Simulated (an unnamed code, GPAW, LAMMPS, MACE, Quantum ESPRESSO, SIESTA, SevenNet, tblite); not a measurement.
# Amorphous 28Y2O3-72Al2O3 (mol %) (90 atoms) in GPAW

How do the settings of GPAW change the result for amorphous 28Y2O3-72Al2O3 (mol %) (90 atoms)? A plane-wave run serves as the yardstick.

Method: the method is named at each step, in GPAW 26.7.0.

## Step 1: The structure

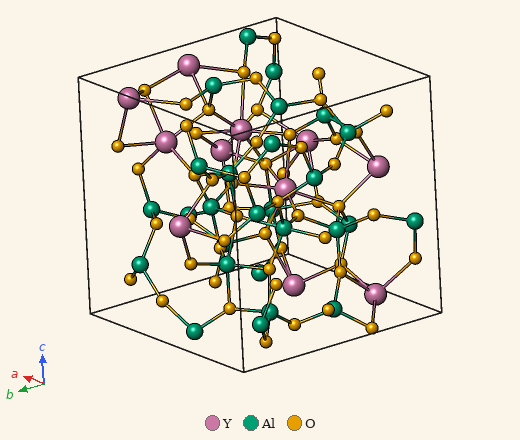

The cell as given, from a free direction (yttrium pink, aluminium teal, oxygen orange). Some periodic images of atoms are drawn too.

The cell holds 90 atoms: 10 Y, 26 Al and 54 O. Its edges and angles: a = 10.194 Å, b = 10.194 Å, c = 10.194 Å, α = 90.0°, β = 90.0°, γ = 90.0°. 90 atoms (10 Er, 26 Al, 54 O) placed at random at 4.86 g/cm³, melted at 5000 K for 10 ps at fixed volume with the Morse and Coulomb pair potential with partial charges (Pedone, Malavasi, Menziani, Cormack and Segre, J. Phys. Chem. B 110, 11780 (2006)). Quenched from 5000 K to 300 K at 20 K/ps and fixed volume, held 10 ps at zero pressure, then minimised at fixed cell. Then Er was replaced by Y and the cell scaled by 1.009 (the potential has no terms for the new elements, so the cell is a start for a DFT relaxation).

The yardstick, on the same geometry:

- method: Kohn-Sham DFT, PBE, SSSP efficiency 1.3.0 pseudopotentials, plane waves (Quantum ESPRESSO 7.5); sssp-pbe-1.3.0-efficiency, cutoffs 60/480 Ry, Γ point
- r.m.s. force component: 0.4469 eV/Å
- longest force: 1.724 eV/Å
- pressure: 6.434 GPa
- gap (highest filled to lowest empty level): 4.028 eV
- time: 3 min on 4 MPI ranks of Arm Neoverse V1, shared host
- CPU time: 12 min

## Step 2: PBE, LCAO dzp, h 0.18 Å

Method: Kohn-Sham DFT, PBE, PAW, atomic orbitals (dzp).

Input file run.py:

```python
import numpy as np
from ase.io import read
from gpaw import GPAW, FermiDirac

atoms = read("structure.xyz")
atoms.calc = GPAW(
    mode="lcao",
    basis="dzp",
    h=0.18,
    xc="PBE",
    kpts={"size": (1, 1, 1), "gamma": True},
    occupations=FermiDirac(0.05),
    maxiter=200,
    symmetry={"point_group": False},
    txt="gpaw.txt",
)
energy = atoms.get_potential_energy(force_consistent=True)
forces = atoms.get_forces()
print(f"energy {energy:.6f} eV")
print("forces (eV/A)")
for i, (a, f) in enumerate(zip(atoms, forces)):
    print(f"{i:4d} {a.symbol:2s} {f[0]:10.5f} {f[1]:10.5f} {f[2]:10.5f}")
print(f"Fermi level {atoms.calc.get_fermi_level():.4f} eV")
for k in range(len(atoms.calc.get_ibz_k_points())):
    for s in range(atoms.calc.get_number_of_spins()):
        e = atoms.calc.get_eigenvalues(kpt=k, spin=s)
        n = np.searchsorted(e, atoms.calc.get_fermi_level())
        print(f"k {k} spin {s} levels about the Fermi level:", np.round(e[max(n - 6, 0):n], 4).tolist(), "|", np.round(e[n:n + 6], 4).tolist())
```

Input file structure.xyz:

```xyz
90
Lattice="10.19357 0.00000 0.00000 0.00000 10.19357 0.00000 0.00000 0.00000 10.19357" Properties=species:S:1:pos:R:3 pbc="T T T"
Y 7.46761 4.10923 7.05477
Y 5.56844 3.43228 4.81575
Y 6.09433 2.86011 0.39082
Y 7.91266 7.61093 7.31664
Y 3.79649 10.19010 5.35142
Y 7.58616 9.63221 9.79521
Y 9.14649 5.34744 9.74974
Y 7.89951 0.46167 5.56334
Y 10.12150 3.15613 5.28007
Y 2.43687 1.48245 0.56034
Al 2.56246 5.86456 4.50270
Al 0.86961 0.46697 3.84940
Al 5.97384 6.94865 4.83603
Al 9.15372 2.27164 0.01723
Al 1.53362 4.31789 0.86910
Al 7.05201 5.53766 2.61689
Al 9.96065 5.12920 3.03065
Al 4.20943 7.27148 6.79656
Al 0.21926 9.04241 1.72118
Al 3.73309 4.91962 9.20857
Al 2.83493 2.97652 3.63115
Al 9.06453 7.66088 4.13268
Al 0.95473 5.39026 6.93937
Al 4.80555 8.97839 0.26513
Al 2.36165 2.52179 7.81979
Al 2.65532 9.93832 8.16780
Al 4.21331 7.60767 2.95807
Al 7.97983 2.37041 3.07132
Al 1.08857 8.28737 6.09463
Al 6.31369 6.25600 9.81019
Al 2.33637 6.96608 1.20457
Al 10.00173 0.40458 8.01745
Al 5.04969 0.69347 2.73443
Al 0.50968 7.78615 9.12539
Al 5.29138 1.45880 7.57780
Al 7.41236 9.61733 2.66338
O 0.38899 3.28213 0.06147
O 5.25795 4.87242 10.03567
O 4.34165 9.33874 3.38773
O 4.20322 1.79937 3.99027
O 1.68989 3.79833 6.94080
O 5.51064 3.11189 7.10206
O 7.53539 8.59338 4.13828
O 8.01031 1.99193 1.30488
O 0.70162 6.16691 8.50908
O 3.50302 9.84169 9.66972
O 7.76118 2.73188 5.17028
O 3.92870 6.00738 7.89421
O 3.15022 3.23004 9.21764
O 9.56381 7.85496 5.80717
O 3.49823 1.24729 7.23417
O 5.79321 6.72653 3.05369
O 1.60192 9.62293 5.13297
O 9.33466 3.50404 3.08141
O 1.52812 1.13454 8.60439
O 7.45048 5.82675 0.95259
[... 30 atom lines left out ...]
O 8.32539 9.75678 7.57719
O 1.58551 2.00508 4.33298
O 3.55868 4.37416 4.40566
O 0.21559 8.16199 3.23004
```

Command:

```sh
> OMP_NUM_THREADS=1 python run.py > output.txt
```

What it wrote:

```text
energy -651.622309 eV
forces (eV/A)
   0 Y     0.35850   -0.18459    0.81875
   1 Y    -0.40834    0.09666   -0.18439
   2 Y     0.21879   -0.12447   -0.10019
   3 Y     0.49055   -0.18928   -0.77573
   4 Y     0.29384   -0.28385   -0.33787
   5 Y     0.63810    0.76062    0.34959
   6 Y    -0.08072   -0.76220    0.15450
   7 Y     0.56800    0.33066    0.50624
   8 Y    -0.22685   -0.61462   -0.19014
   9 Y     0.15219   -0.16946    0.67111
  10 Al   -0.18773   -0.08090   -0.08676
  11 Al   -0.27560   -0.59560   -0.23885
  12 Al    0.19475    0.38459   -0.34300
  13 Al   -0.01638    1.04112   -0.02222
  14 Al   -0.71662   -0.00081    0.38013
  15 Al    0.10732   -0.24716    0.65694
  16 Al   -0.21860   -0.37711   -0.04859
  17 Al    0.44118   -0.40570   -0.15768
  18 Al   -0.24013    0.03054    0.84080
  19 Al   -0.11121    0.10386   -0.71073
  20 Al   -0.12357    0.12386   -0.22677
  21 Al   -0.09957    0.44666   -0.29777
  22 Al   -0.34008   -0.02244    0.56243
  23 Al    0.07673    0.13299   -0.14698
[...]
82 O     0.49522    0.91028   -0.40251
  83 O    -0.00410   -0.65112   -1.13902
  84 O    -0.90474    0.08657   -0.09515
  85 O    -0.68279    0.86140   -1.46054
  86 O    -0.22742   -0.56972    0.49607
  87 O     0.02763   -0.14734    0.89002
  88 O     0.66839    0.03940    0.48012
  89 O     1.61767    0.06529   -0.15057
Fermi level 6.1282 eV
k 0 spin 0 levels about the Fermi level: [4.5212, 4.5411, 4.5735, 4.617, 4.6644, 4.7379] | [8.6738, 9.3499, 9.4996, 9.7932, 9.9606, 9.9636]
```

gpaw.txt:

```text
Input parameters:
  mode=LCAO(),
  basis={'default': 'dzp'},
  h=0.18,
  kpts=MonkhorstPack(size=(1, 1, 1), gamma=True),
  maxiter=200,
  occupations=Occupations(name='fermi-dirac', width=0.05, fixmagmom=False),
  symmetry=Symmetry(point_group=False),
  xc=XC(name='PBE')
Unit cell  # Å
| periodic |         x |         y |         z |   lengths |    angles |
|----------|-----------|-----------|-----------|-----------|-----------|
|      yes | 10.193570 |  0.000000 |  0.000000 | 10.193570 | 90.000000 |
|      yes |  0.000000 | 10.193570 |  0.000000 | 10.193570 | 90.000000 |
|      yes |  0.000000 |  0.000000 | 10.193570 | 10.193570 | 90.000000 |
Number of symmetries: 1
Symmetry operations  # r_c * U_cc + t_c -> r_c
|   | kind |            matrix            |
|---|------|------------------------------|
| 0 |  E   |  1, 0, 0,  0, 1, 0,  0, 0, 1 |
BZ-sampling:
  Number of BZ points: 1
  Number of IBZ points: 1
  Monkhorst-Pack size: [1, 1, 1]
  Monkhorst-Pack shift: [0, 0, 0]
[... lines left out ...]
eigensolver:
density mixing:
  MSR1-Mixer
occupation numbers:
  Fermi-Dirac:
    width: 0.0500  # eV
FastPoissonSolver using
    Stencil: 6*3+1=19 point O(h^6) finite-difference Laplacian
xc functional:
  name: PBE with 2 nearest neighbor stencil
interpolation: tri-quintic # 5. degree polynomial
convergence criteria:
- Maximum [total energy] change in last 3 cyles: 0.0005 eV / valence electron
- Maximum integral of absolute [dens]ity change: 0.0001 electrons / valence electron
- Maximum integral of absolute [eigenst]ate change: 4e-08 eV^2 / valence electron
maximum number of iterations: 200
SCF iterations
|iter     |      energy | eigst |  dens |
|---------|-------------|-------|-------|
|iter:   1| -711.149790 |      c|       |
|iter:   2| -695.017387 |      c| -0.80 |
|iter:   3| -651.163900 |      c| -0.85 |
|iter:   4| -651.412869 |      c| -1.43 |
|iter:   5| -651.661299 |      c| -1.70 |
|iter:   6| -651.623199c|      c| -2.32 |
|iter:   7| -651.622471c|      c| -3.10 |
|iter:   8| -651.622329c|      c| -3.47 |
|iter:   9| -651.622308c|      c| -3.90 |
|iter:  10| -651.622309c|      c| -4.33c|
Converged in 10 steps
Energy contributions relative to reference atoms: (reference = -1202808.868475)
Energy contributions:
  Kinetic:         949.280307
  Coulomb:        -866.084904
  Zero:             11.479716
  External:          0.000000
  Xc:             -746.297427
  Entropy:          -0.000000
  Spinorbit:         0.000000
  ----------------------------
  Free energy:    -651.622309
  Extrapolated:   -651.622309
dipole moment: (15.626459, 33.372810, -29.258971)  # |e|*Ang
Fermi level: 6.128
Eigenvalues  # (at kpt = [0.000, 0.000, 0.000])
| band index |      eig [eV] | occ [0-2] |
|------------|---------------|-----------|
|          0 |       -36.113 |     2.000 |
|        ... |               |           |
|        248 |         4.388 |     2.000 |
|        249 |         4.471 |     2.000 |
[...]
|        263 |        10.070 |     0.000 |
|        ... |               |           |
|        311 |        12.882 |     0.000 |
Gap: 3.936 eV
Transition (v -> c):
  (s=0, k=0, n=255, [0.00, 0.00, 0.00]) -> (s=0, k=0, n=256, [0.00, 0.00, 0.00])
No difference between direct/indirect transitions
```

Banners, paths, timers and routine set-up lines are dropped from the logs unmarked, and long logs keep their key lines alone; longer cuts are marked.

Numbers from this run, and their distance from the reference:

| Property | Result |
| --- | --- |
| r.m.s. force component | 0.5761 eV/Å |
| r.m.s. difference of force components | 179.8 meV/Å |
| longest difference of force vectors | 582.3 meV/Å |
| force difference over r.m.s. force | 40.22 % |
| slope of forces against the reference's | 1.25 |
| correlation of force components | 0.9697 |
| gap (highest filled to lowest empty level) | 3.936 eV |
| gap difference | -0.0921 eV |

This run lies far from the reference in forces at the same functional.

Length of the force difference by element (eV/Å):

```csv
element,atoms,mean,most
Al,26,0.21,0.43
O,54,0.35,0.58
Y,10,0.12,0.17
```

Levels nearest the highest filled one (eV from it): -0.22, -0.20, -0.16, -0.12, -0.07, 0.00, 3.94, 4.61, 4.76, 5.06, 5.22, 5.23.

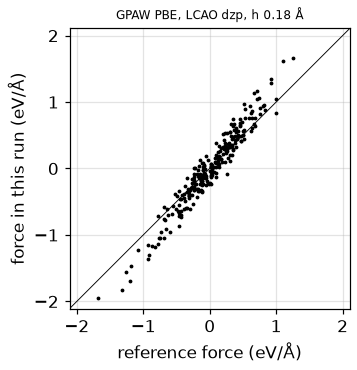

Force components against those of the reference; the line marks equality.

Local excerpt of 9 atoms (numbers count through the whole input) about Al34, picked at random; x, y, z are measured from there.

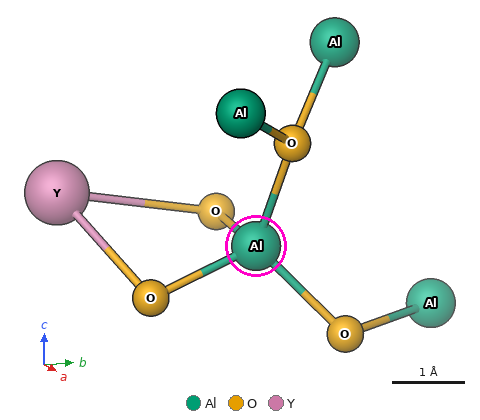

The atoms of the table, within 3.1 Å (arrows a, b, c point along x, y, z); some may hide others; the central atom is ringed.

```csv
atom,x,y,z,distance (Å),bonds,Fx,Fy,Fz (eV/Å)
Al34,0.00,0.00,0.00,0.00,4,0.04,-0.41,-0.70
O76,-1.70,-0.04,0.19,1.71,4,-1.70,0.09,0.26
O79,0.66,0.32,1.57,1.73,3,0.32,0.54,0.32
O45,0.19,-1.62,-0.62,1.74,3,0.36,-0.22,0.61
O83,0.40,1.19,-1.26,1.78,4,0.50,0.91,-0.40
Y7,-1.56,-2.44,0.62,2.96,7,-0.08,-0.76,0.15
Al31,1.83,-0.82,2.27,3.03,4,-0.09,-0.12,0.24
Al19,-0.29,1.26,2.79,3.07,4,-0.24,0.03,0.84
Al32,-0.70,2.81,-1.11,3.10,5,-0.18,-0.12,-0.56
```

Atoms are counted from 1 here, from 0 in the log.

Forces lie 40 % from the reference's.

## Step 3: PBE, LCAO sz(dzp), h 0.18 Å

Method: Kohn-Sham DFT, PBE, PAW, atomic orbitals (sz(dzp)).

run.py: that of step 2 with these lines changed.

```diff
@@ -7,3 +7,3 @@
     mode="lcao",
-    basis="dzp",
+    basis="sz(dzp)",
     h=0.18,
```

structure.xyz is that of step 2.

What it wrote:

```text
energy -585.421755 eV
forces (eV/A)
   0 Y     0.51631    0.25498    0.86842
   1 Y    -0.64604    0.29734    0.05643
   2 Y    -0.29568   -0.04917   -0.09896
   3 Y     0.12371   -0.09685   -1.01237
   4 Y     0.22912   -0.52064   -0.59734
   5 Y     0.67758    0.78559    0.48578
[...]
87 O    -0.33403    0.12194    1.13268
  88 O     1.24138    0.17070    0.68854
  89 O     1.73380    0.13531    0.00203
Fermi level 7.0674 eV
k 0 spin 0 levels about the Fermi level: [5.4788, 5.5147, 5.5553, 5.5928, 5.6558, 5.71] | [9.1981, 10.1839, 10.3716, 10.5169, 10.7319, 10.7381]
```

gpaw.txt:

```text
Input parameters:
  mode=LCAO(),
  basis={'default': 'sz(dzp)'},
  h=0.18,
  kpts=MonkhorstPack(size=(1, 1, 1), gamma=True),
  maxiter=200,
  occupations=Occupations(name='fermi-dirac', width=0.05, fixmagmom=False),
[... lines left out ...]
  Fermi-Dirac:
[... lines left out ...]
convergence criteria:
- Maximum [total energy] change in last 3 cyles: 0.0005 eV / valence electron
[... lines left out ...]
Converged in 10 steps
[... lines left out ...]
  Free energy:    -585.421755
[... lines left out ...]
Fermi level: 7.067
[... lines left out ...]
|        ... |               |           |
|        311 |        13.958 |     0.000 |
Gap: 3.488 eV
Transition (v -> c):
  (s=0, k=0, n=255, [0.00, 0.00, 0.00]) -> (s=0, k=0, n=256, [0.00, 0.00, 0.00])
No difference between direct/indirect transitions
```

Against the reference:

* r.m.s. force component: 0.7752 eV/Å
* r.m.s. difference of force components: 459.4 meV/Å
* longest difference of force vectors: 1555 meV/Å
* force difference over r.m.s. force: 102.8 %
* slope of forces against the reference's: 1.476
* correlation of force components: 0.851
* gap (highest filled to lowest empty level): 3.488 eV
* gap difference: -0.5399 eV

This is a coarse setting, run to see what it loses.

Against the first run (40 %), the force difference from the reference is 103 %, with 450 basis functions against 1330: the smaller basis costs accuracy.

## Step 4: RPBE, LCAO dzp, h 0.18 Å

Method: Kohn-Sham DFT, RPBE, PAW, atomic orbitals (dzp).

run.py: that of step 3 with these lines changed.

```diff
@@ -7,5 +7,5 @@
     mode="lcao",
-    basis="sz(dzp)",
+    basis="dzp",
     h=0.18,
-    xc="PBE",
+    xc="RPBE",
     kpts={"size": (1, 1, 1), "gamma": True},
```

structure.xyz is that of step 3.

What it wrote:

```text
energy -617.561300 eV
forces (eV/A)
   0 Y     0.35908   -0.23349    0.82313
   1 Y    -0.42729    0.08597   -0.18215
   2 Y     0.21427   -0.10134   -0.10423
   3 Y     0.51083   -0.21248   -0.81038
   4 Y     0.29349   -0.29676   -0.35686
   5 Y     0.61713    0.77031    0.34985
   6 Y    -0.05698   -0.79086    0.15458
   7 Y     0.59408    0.30124    0.51645
   8 Y    -0.23766   -0.60772   -0.19172
   9 Y     0.12554   -0.18925    0.68510
  10 Al   -0.17532   -0.06927   -0.04985
  11 Al   -0.26693   -0.65127   -0.24966
[...]
85 O    -0.71831    0.91273   -1.51765
  86 O    -0.26742   -0.55117    0.49962
  87 O     0.04073   -0.15402    0.95074
  88 O     0.73165    0.06676    0.51868
  89 O     1.74767    0.02286   -0.12737
Fermi level 6.2216 eV
k 0 spin 0 levels about the Fermi level: [4.685, 4.7036, 4.7337, 4.7802, 4.8259, 4.9009] | [8.9645, 9.5731, 9.7167, 10.0218, 10.1789, 10.1977]
```

gpaw.txt:

```text
Input parameters:
  mode=LCAO(),
  basis={'default': 'dzp'},
  h=0.18,
  kpts=MonkhorstPack(size=(1, 1, 1), gamma=True),
  maxiter=200,
  occupations=Occupations(name='fermi-dirac', width=0.05, fixmagmom=False),
  symmetry=Symmetry(point_group=False),
  xc=XC(name='RPBE')
[... lines left out ...]
  Fermi-Dirac:
[... lines left out ...]
convergence criteria:
- Maximum [total energy] change in last 3 cyles: 0.0005 eV / valence electron
[... lines left out ...]
Converged in 10 steps
[... lines left out ...]
  Free energy:    -617.561300
[... lines left out ...]
Fermi level: 6.222
[... lines left out ...]
|          0 |       -36.060 |     2.000 |
|        ... |               |           |
|        248 |         4.551 |     2.000 |
|        249 |         4.632 |     2.000 |
[...]
|        263 |        10.294 |     0.000 |
|        ... |               |           |
|        311 |        13.110 |     0.000 |
Gap: 4.064 eV
Transition (v -> c):
  (s=0, k=0, n=255, [0.00, 0.00, 0.00]) -> (s=0, k=0, n=256, [0.00, 0.00, 0.00])
No difference between direct/indirect transitions
```

Against the reference:

```yaml
r_m_s_force_component: 0.6017 eV/Å
r_m_s_difference_of_force_components: 213.6 meV/Å
longest_difference_of_force_vectors: 709.6 meV/Å
force_difference_over_r_m_s_force: 47.79 %
slope_of_forces_against_the_reference_s: 1.292
correlation_of_force_components: 0.9597
spacing_of_highest_filled_and_lowest_empty_level: 4.064 eV
gap_difference: 0.0356 eV
```

Against the first run (40 %), the force difference from the reference is 48 %; the model has changed, so this is no error of the program alone.

[end of part 1 of 2]

[Also dropped from logs without a mark: logging warnings of Python, and SIESTA's first energy breakdown and zero terms.]

[Logs are printed without paths, hosts, clocks, repeated set-up lines and the standing remarks that a program may print on its own settings, such as how far it seeks lower states.]

[Hosts, paths, dates, database ids (printed as entryN), source tags and the programs' standing remarks are cut or masked in the printed files.]
